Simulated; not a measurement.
**TaO2: density, localisation and related maps**

Input

```
crystal:
  lattice:
    - [5.007146, 0.0, 0.0]
    - [0.0, 5.007146, 0.0]
    - [0.0, 0.0, 2.876101]
  atoms:
    - { symbol: Ta, position: [0.0, 0.0, 0.5] }
    - { symbol: Ta, position: [0.5, 0.5, 0.0] }
    - { symbol: O, position: [0.714724, 0.285276, 0.5] }
    - { symbol: O, position: [0.285276, 0.714724, 0.5] }
    - { symbol: O, position: [0.214724, 0.214724, 0.0] }
    - { symbol: O, position: [0.785276, 0.785276, 0.0] }
basis:
  ecutwfc: 500
kpoints:
  mp_grid: { grid: [8, 8, 12] }
hamiltonian:
  xc: r2scan
scf:
  occupations: { method: gaussian, width: 0.1 }
output:
  forces: true
  stress: true
  eigenvalues: true
  write_density: true
  write_potential: true
  elf: true
  volumetric_format: npy
```

Run with:

```sh
dft run input.yaml --threads 1 --pin off --max-ram 2560MiB --backend cpu --events-out ev --progress --plain --runs-dir out
```

Below, planes, directions and counts refer to the conventional cell (a = 5.01 Å, b = 5.01 Å, c = 2.88 Å, α = 90.00°, β = 90.00°, γ = 90.00°).

Space group P4₂/mnm; a structure from a database of computed crystals, not necessarily the ambient phase; computed pressure about −7 GPa in this cell.

These are results of DFT r2SCAN, scalar-relativistic, plane waves, PAW, not measurements.

The density is the valence pseudo-density of a PAW calculation; it isn't the true density close to the nuclei.

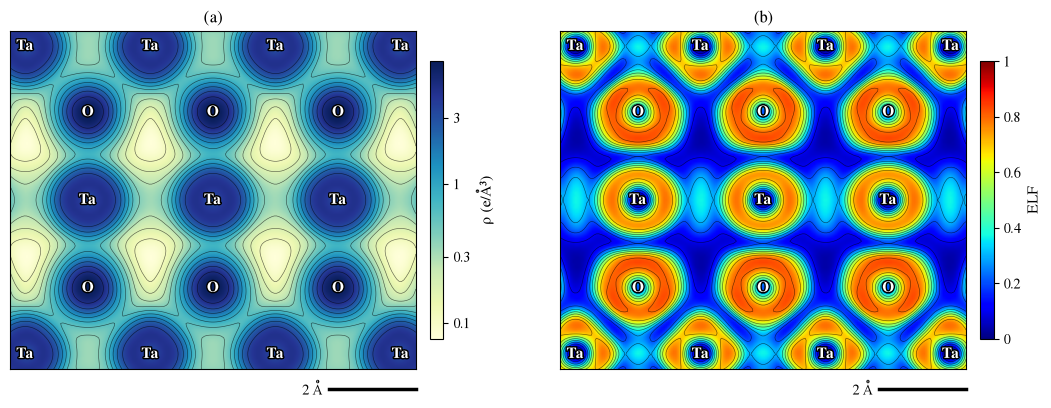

Figure 1. (a) valence charge density (pseudo); (b) ELF on the (110) plane of the conventional cell.

> Describe what can be read from this map.

The plane passes through Ta and O nuclei.
Ta–O (2.02 Å): the density is about 0.81 e/Å³ at the midpoint; the ELF peaks at about 0.85 in the valence shell of O, 0.6 Å from its nucleus, and drops to about 0.20 between the two atoms; no shared electron pair shows on this line.
Ta–Ta (2.88 Å): ρ at the midpoint is about 0.33 e/Å³; the ELF is about 0.35 at the midpoint.
Ta–O (2.09 Å): ρ is about 0.65 e/Å³ halfway; the ELF peaks at about 0.80 in the valence shell of O, 0.6 Å from its nucleus, and drops to about 0.15 between the two atoms; no shared electron pair shows on this line.
Between the atoms the lowest density in this plane is 0.08 e/Å³.
The features right at Ta lie inside the PAW spheres, where the map follows smoothed inner orbitals and isn't to be read closely.

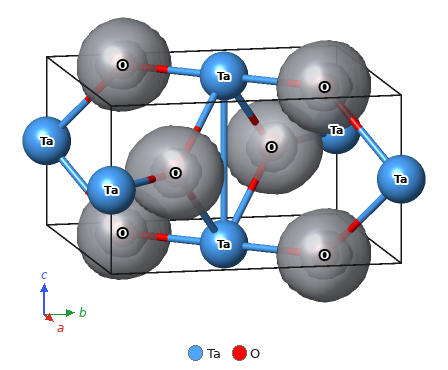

Figure 2. Isosurface of the ELF at 0.75 (grey), seen slightly off an axis. Core shells and regions of very low density are left out. Sticks mark near contacts.

> What do the ELF domains correspond to?

The surface consists of four regions wrapped around O (the valence shell of each), counted in one cell of 6 atoms. Regions shared between cells count once.

> Does the calculation give a band gap?

It is metallic or semimetallic at this level of theory: no gap opens; semilocal functionals without U, or without the true magnetic order, often close the gap of such compounds.

Timing: the r2SCAN single point behind this (6 atoms in its input) needed 18 s (wall time) on one thread of Intel Xeon 6975P-C (Granite Rapids), with a peak memory of 0.68 GiB. The host was shared, so the time is rough. The program was a development build.
